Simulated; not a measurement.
# A test for a periodic distortion in a T-VS2 monolayer in a cell of 4 units, part 3 of 4

Aim: test whether a periodic distortion survives relaxation in a T-VS2 monolayer in a cell of 4 units, and see what it does to the bands.

DFT, PBEsol, plane-wave PAW, default files, scalar-relativistic.

So far, work function, upper face (eV): step 2 (the plain sheet) 5.64; step 3 (relaxation) 5.60.

**4. Unfolding onto the small cell (continued)**

Peaks of A(k,E) at the labelled points: for each region the eleven nearest the zero at most, each over 6 % of that point's highest, and the highest may be left out; weight and spread sum the levels within three half widths or 0.3 eV, so near peaks share levels. Peaks of the spectral function:

| point | weight on | E (eV) | A (1/eV) | weight near the peak | rms spread of levels (eV) |
| --- | --- | --- | --- | --- | --- |
| K | total | -3.14 | 5.465 | 6 | 0.185 |
| K | total | -2.78 | 8.191 | 6 | 0.185 |
| K | total | 0.3 | 2.888 | 3 | 0.194 |
| K | total | 0.7 | 5.591 | 4 | 0.224 |
| K | total | 1.22 | 4.967 | 3 | 0.159 |
| Γ | total | -3.04 | 6.57 | 4 | 0.084 |
| Γ | total | -1.76 | 4.514 | 2 | 0.003 |
| Γ | total | -0.52 | 5.089 | 2 | 0.001 |
| Γ | total | 0.16 | 13.55 | 7 | 0.055 |
| Γ | total | 0.64 | 3.456 | 3 | 0.214 |
| M | total | -3.18 | 5.313 | 4 | 0.156 |
| M | total | -2.26 | 4.621 | 2 | 0.014 |
| M | total | -1.46 | 4.635 | 2 | 0.006 |
| M | total | -0.82 | 2.677 | 1 | 0 |
| M | total | -0.36 | 2.571 | 1 | 0 |
| M | total | 0.44 | 2.607 | 1 | 0.001 |
| M | total | 1 | 4.15 | 2 | 0.051 |

The DOS has structure finer than the step of the table below, so its rows give means over 1 eV, whole bins alone (the curve runs from -16.1 to 1.73 eV). Peaks (eV: height): total -12.3: 20.7, -4.7: 19.2, -3.1: 21.0, 0.7: 17.8; S 3p -4.7: 15.0, -3.2: 12.5, -2.3: 8.73, -1.6: 8.39; V 3d -12.3: 1.69, -4.7: 3.03, -3.1: 7.95, 1.0: 13.5; S 3s -12.3: 18.3; V 4s -14.0: 0.829, -5.1: 0.350, 0.9: 0.175, 1.4: 0.155.

* holds the states left over by the projection beside any projected weight of its own. DOS against E, zero at the Fermi level; means over each step; values in states/eV/cell:

| E (eV) | total | S 3p | V 3d | S 3s | V 4s | V 4p* |
| --- | --- | --- | --- | --- | --- | --- |
| -15 | 7.3e-4 | 0 | 0 | 4.1e-4 | 3.0e-4 | 0 |
| -14 | 1.65 | 0.0516 | 0.00231 | 1.01 | 0.577 | 0.00493 |
| -13 | 5.74 | 0.189 | 0.191 | 4.72 | 0.595 | 0.0355 |
| -12 | 8.61 | 0.142 | 0.671 | 7.62 | 0.115 | 0.0423 |
| -11 | 0 | 0 | 0 | 0 | 0 | 0 |
| -10 | 0 | 0 | 0 | 0 | 0 | 0 |
| -9 | 0 | 0 | 0 | 0 | 0 | 0 |
| -8 | 0 | 0 | 0 | 0 | 0 | 0 |
| -7 | 0 | 0 | 0 | 0 | 0 | 0 |
| -6 | 1.45 | 1.02 | 0.266 | 0.0224 | 0.132 | 0.0171 |
| -5 | 9.64 | 7.18 | 1.70 | 0.256 | 0.294 | 0.200 |
| -4 | 8.14 | 5.63 | 1.93 | 0.244 | 0.177 | 0.158 |
| -3 | 14.6 | 9.10 | 4.91 | 0.310 | 0.0788 | 0.223 |
| -2 | 9.54 | 7.50 | 1.58 | 0.216 | 0.0454 | 0.196 |
| -1 | 5.25 | 3.57 | 1.52 | 0.0490 | 0.0108 | 0.0960 |
| 0 | 7.52 | 1.60 | 5.67 | 0.0651 | 0.0371 | 0.149 |
| 1 | 14.5 | 3.28 | 11.0 | 0.0187 | 0.103 | 0.141 |

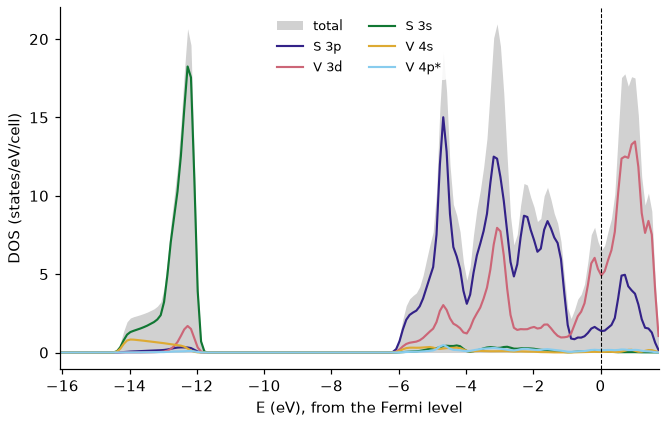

DOS against E.

Sums over each group's atoms; a table of it gives point samples, which can step over narrow peaks. The DOS of the group by E, zero at the Fermi level; values in states/eV:

| E (eV) | layer 2: V 3d | layer 1: S 3p | layer 3: S 3p | layer 1: S 3s | layer 3: S 3s | layer 2: V 4s |
| --- | --- | --- | --- | --- | --- | --- |
| -16 | 0 | 0 | 0 | 0 | 0 | 0 |
| -14 | 0.00116 | 0.0276 | 0.0276 | 0.624 | 0.624 | 0.799 |
| -12 | 0.543 | 0.0522 | 0.0522 | 3.31 | 3.31 | 0.0243 |
| -10 | 0 | 0 | 0 | 0 | 0 | 0 |
| -8 | 0 | 0 | 0 | 0 | 0 | 0 |
| -6 | 0.169 | 0.316 | 0.316 | 0.00527 | 0.00527 | 0.0892 |
| -4 | 1.32 | 1.82 | 1.82 | 0.0746 | 0.0746 | 0.139 |
| -2 | 1.60 | 3.69 | 3.69 | 0.120 | 0.120 | 0.0506 |
| 0 | 5.17 | 0.717 | 0.717 | 0.0321 | 0.0322 | 0.0352 |

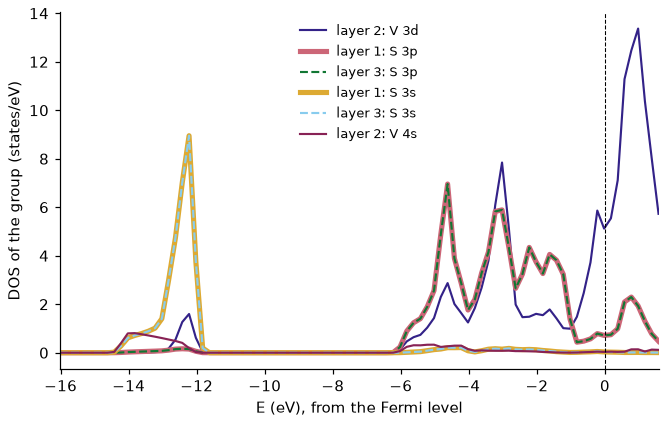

DOS of the group, plotted against E.

This run's widths, added to any smearing of the DOS itself: Gaussian 0.3 eV, Lorentzian 0.2 eV plus 0.08 an eV of depth. The intensity by binding energy, zero at the Fermi level; values in % of the maximum within 13 eV:

| binding energy (eV) | 21.2 eV | 100 eV | 1486.7 eV | 2984.3 eV | 5414.7 eV |
| --- | --- | --- | --- | --- | --- |
| 0 | 25.1 | 39.0 | 9.08 | 4.24 | 2.61 |
| 2 | 67.1 | 53.5 | 32.3 | 17.3 | 11.1 |
| 4 | 57.1 | 50.5 | 28.3 | 15.9 | 10.8 |
| 6 | 13.9 | 11.8 | 8.12 | 5.13 | 3.94 |
| 8 | 1.63 | 2.06 | 3.09 | 2.74 | 2.60 |
| 10 | 0.681 | 2.75 | 7.68 | 7.54 | 7.49 |
| 12 | - | 24.4 | 81.0 | 80.9 | 80.9 |
| 14 | - | 7.63 | 27.7 | 27.9 | 28.1 |
| 16 | - | 1.38 | 4.49 | 4.48 | 4.49 |

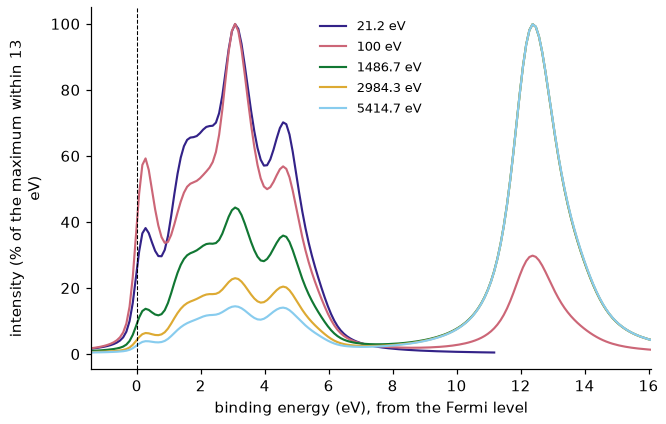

Intensity, plotted against binding energy.

Maxima picked by a test of local sharpness, so broad peaks and shoulders can be missing; peaks within 0.45 eV of a curve's cut are left out. Valence peaks, by row:

| photon energy (eV) | binding energy (eV) | height (% of the maximum within 13 eV) | main shell | its share (%) |
| --- | --- | --- | --- | --- |
| 21.2 | 4.6 | 70.34 | S 3p | 81.52 |
| 21.2 | 3.1 | 100 | S 3p | 68.48 |
| 21.2 | 0.25 | 38.22 | V 3d | 68.51 |
| 100 | 12.4 | 29.81 | S 3s | 77.91 |
| 100 | 4.6 | 56.87 | S 3p | 51.54 |
| 100 | 3.05 | 100 | V 3d | 63.7 |
| 100 | 0.25 | 59.55 | V 3d | 88.96 |
| 1487 | 12.4 | 100 | S 3s | 97.46 |
| 1487 | 4.6 | 35.93 | S 3p | 71.57 |
| 1487 | 3.1 | 44.41 | S 3p | 69.16 |
| 1487 | 0.3 | 13.73 | V 3d | 45.9 |
| 2984 | 12.4 | 100 | S 3s | 98.07 |
| 2984 | 4.6 | 20.44 | S 3p | 60.23 |
| 2984 | 3.1 | 22.99 | S 3p | 63.96 |
| 2984 | 0.3 | 6.397 | S 3p | 41.01 |
| 5415 | 12.4 | 100 | S 3s | 98.14 |
| 5415 | 4.55 | 14.08 | S 3p | 45.13 |
| 5415 | 3.1 | 14.47 | S 3p | 52.81 |

From the Fermi level. Planar mean, electrostatic potential against z:

| z (Å) | planar mean, electrostatic potential (eV) |
| --- | --- |
| 0 | 5.63 |
| 1 | 5.63 |
| 2 | 5.63 |
| 3 | 5.63 |
| 4 | 5.63 |
| 5 | 5.61 |
| 6 | 5.20 |
| 7 | -3.32 |
| 8 | -6.90 |
| 9 | -9.08 |
| 10 | -7.42 |
| 11 | -0.163 |
| 12 | 5.39 |
| 13 | 5.62 |
| 14 | 5.63 |
| 15 | 5.63 |
| 16 | 5.63 |
| 17 | 5.63 |

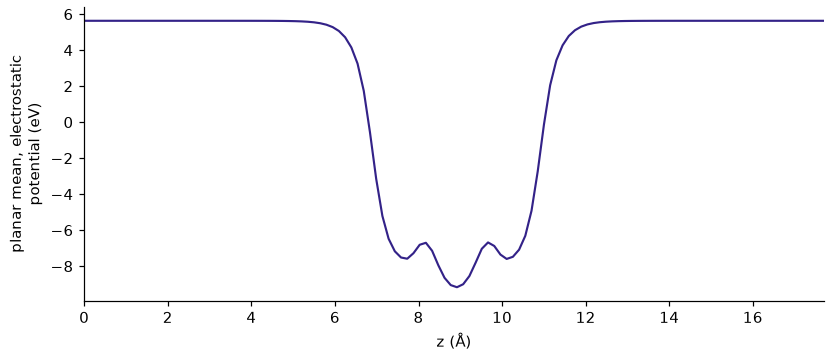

Planar mean, electrostatic potential against z.

The intensity has structure finer than the step of the table below, so its rows give means over 1 eV, whole bins alone (the curve runs from -16.1 to 1.43 eV). Peaks (eV: height): S K-beta -3.1: 100.0; S K-beta, E along x -4.6: 86.3, -3.1: 100; S K-beta, E along y -4.6: 86.3, -3.1: 100; S K-beta, E along z -2.2: 108; S L2,3 -12.4: 100.0.

Shapes are the site's partial DOS without matrix elements, which overweights lines from ligand s bands. The intensity by emission energy less the core level's binding energy, zero at the Fermi level; means over each step; values in % of the unpolarised maximum:

| emission energy less the core level's binding energy (eV) | S K-beta | S K-beta, E along x | S K-beta, E along y | S K-beta, E along z | S L2,3 | V L-alpha |
| --- | --- | --- | --- | --- | --- | --- |
| -15 | 0.765 | 0.725 | 0.725 | 0.845 | 7.97 | 0.696 |
| -14 | 1.31 | 1.22 | 1.22 | 1.49 | 23.9 | 1.56 |
| -13 | 2.08 | 1.99 | 1.99 | 2.24 | 66.3 | 5.22 |
| -12 | 2.04 | 1.94 | 1.94 | 2.24 | 74.3 | 7.16 |
| -11 | 1.58 | 1.56 | 1.56 | 1.62 | 18.1 | 2.36 |
| -10 | 1.76 | 1.79 | 1.79 | 1.68 | 6.15 | 1.20 |
| -9 | 2.41 | 2.51 | 2.51 | 2.20 | 3.10 | 1.10 |
| -8 | 3.84 | 4.09 | 4.09 | 3.32 | 1.91 | 1.43 |
| -7 | 7.75 | 8.61 | 8.61 | 6.02 | 1.38 | 2.65 |
| -6 | 24.0 | 28.0 | 28.0 | 16.0 | 1.61 | 9.59 |
| -5 | 65.2 | 71.0 | 71.0 | 53.6 | 4.25 | 30.9 |
| -4 | 79.7 | 76.6 | 76.6 | 85.8 | 4.49 | 47.2 |
| -3 | 95.1 | 93.2 | 93.2 | 98.9 | 5.03 | 82.5 |
| -2 | 84.7 | 75.5 | 75.5 | 103 | 3.84 | 39.9 |
| -1 | 49.3 | 41.5 | 41.5 | 64.8 | 1.35 | 38.3 |
| 0 | 16.3 | 13.6 | 13.6 | 20.7 | 1.00 | 47.7 |

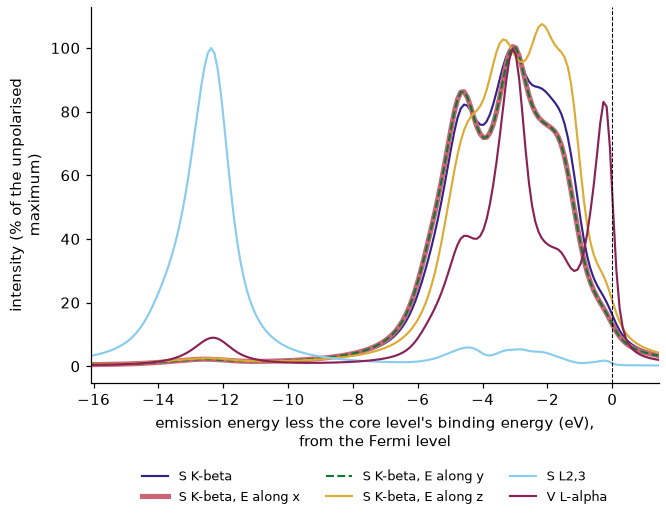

Intensity against emission energy less the core level's binding energy.

Sums over each group's atoms; left-over states aren't shared out by site. Site centres, by row:

| group | element | shell | occupied states | centre of occupied part (eV) | centre up to the window's top (eV) |
| --- | --- | --- | --- | --- | --- |
| layer 1 | S | 3s | 7.244 | -11.84 | -11.81 |
| layer 1 | S | 3p | 17.54 | -3.287 | -2.835 |
| layer 2 | V | 4s | 2.043 | -10.03 | -9.305 |
| layer 2 | V | 3d | 15.26 | -3.158 | -1.148 |
| layer 3 | S | 3s | 7.244 | -11.84 | -11.81 |
| layer 3 | S | 3p | 17.54 | -3.287 | -2.835 |

The spectra weight each projected shell by its atomic cross section (Dirac–Hartree–Slater) and angular factor, for linear light with the analyser at 30° from the polarisation. Broadening, on top of any smearing of the DOS itself: a Gaussian of 0.3 eV and a Lorentzian of 0.2 eV plus 0.08 times the binding energy (full widths), Fermi edge at 300 K. Each atom is damped by exp[−depth/(λ cos θ)], θ = 30° from the normal, λ from the universal curve. Curves are cut 10 eV under the photon energy, above any shell that the free atom's threshold puts out of reach, or at the lower edge of the window: 11.2 eV at 21.2 eV, 16.1 eV at 100 eV, 16.1 eV at 1486.7 eV, 16.1 eV at 2984.3 eV and 16.1 eV at 5414.7 eV. A star in tables and legends marks shells that hold the states left over by the projection (1.1 % of the filled ones), a stand-in for orbitals that the files don't project on. Dipole terms alone, which is rough above 3 keV; no background, satellites or final-state effects.

Share of each shell in the spectrum's area (%), by photon energy:

| shell | 21.2 eV | 100 eV | 1486.7 eV | 2984.3 eV | 5414.7 eV |
| --- | --- | --- | --- | --- | --- |
| S 3s | 0.0 | 14.8 | 61.9 | 76.9 | 85.0 |
| S 3p | 73.3 | 33.9 | 29.6 | 17.5 | 10.0 |
| V 4s | 0.1 | 0.4 | 2.2 | 3.2 | 4.0 |
| V 3d | 26.5 | 50.8 | 6.1 | 2.2 | 0.8 |

Cross sections used, in Mb an electron:

| shell | 21.2 eV | 100 eV | 1486.7 eV | 2984.3 eV | 5414.7 eV |
| --- | --- | --- | --- | --- | --- |
| S 3s | - | 0.12 | 9.8e-4 | 2.0e-4 | 4.3e-5 |
| S 3p | 1.1 | 0.13 | 2.5e-4 | 2.7e-5 | 3.5e-6 |
| V 4s | 0.075 | 0.024 | 2.5e-4 | 5.8e-5 | 1.5e-5 |
| V 3d | 2.0 | 0.54 | 1.4e-4 | 8.9e-6 | 7.1e-7 |

States with weight above 0.08 nearest the zero at K of the zone, within the window kept, -4.0 to 1.4 eV (levels that the program groups as degenerate share a row):

| E (eV) | weight, total | spin |
| --- | --- | --- |
| -3.14 | 1.00 | down |
| -2.82 | 1.99 | up |
| -2.72 | 0.99 | down |
| -2.72 | 0.99 | down |
| 0.28 | 1.00 | up |
| 0.69 | 1.00 | up |
| 0.69 | 1.00 | up |
| 0.90 | 1.00 | down |
| 1.24 | 1.00 | down |
| 1.24 | 1.00 | down |

States with weight above 0.08 nearest the zero at Γ of the zone, within the window kept, -4.0 to 1.4 eV (levels that the program groups as degenerate share a row):

| E (eV) | weight, total | spin |
| --- | --- | --- |
| -0.52 | 1.00 | up |
| -0.52 | 1.00 | up |
| 0.08 | 1.00 | down |
| 0.08 | 1.00 | down |
| 0.12 | 1.00 | up |
| 0.17 | 1.00 | down |
| 0.17 | 1.00 | down |
| 0.22 | 1.00 | up |
| 0.22 | 1.00 | up |
| 0.67 | 1.00 | down |

States with weight above 0.08 nearest the zero at M of the zone, within the window kept, -4.0 to 1.4 eV (levels that the program groups as degenerate share a row):

| E (eV) | weight, total | spin |
| --- | --- | --- |
| -0.83 | 0.11 | up |
| -0.83 | 0.88 | up |
| -0.35 | 0.09 | down |
| -0.35 | 0.85 | down |
| 0.44 | 0.22 | up |
| 0.44 | 0.73 | up |
| 0.95 | 0.92 | up |
| 1.05 | 0.15 | down |
| 1.05 | 0.27 | down |
| 1.05 | 0.58 | down |

The largest force component on a free atom is 0.009 eV/Å, so the atoms are at rest for these settings too. The work function differs by 0.03 eV from that of the relaxation's coarser mesh, a measure of the mesh error. At the Fermi level the DOS is 6.63 states/eV a cell, and on the broadened curves V 3d holds 75 % of the total there.

Cost of the run (SCF, states at listed k-points, fields at the nuclei and DOS, PBEsol, spin-polarised, VS2, 12 atoms, k-mesh 12×12×1, cutoff 420 eV): 2.7 min of wall time on 8 threads of Arm Neoverse V2, shared host.

[end of part 3 of 4]

[Hosts, paths, dates, database ids (printed as entryN), source tags and the programs' standing remarks are cut or masked in the printed files.]

[Maps of the electrostatic potential energy from the program leave out the sawtooth potential of an applied field or a dipole correction, so their vacuum need not be flat; work functions include it.]
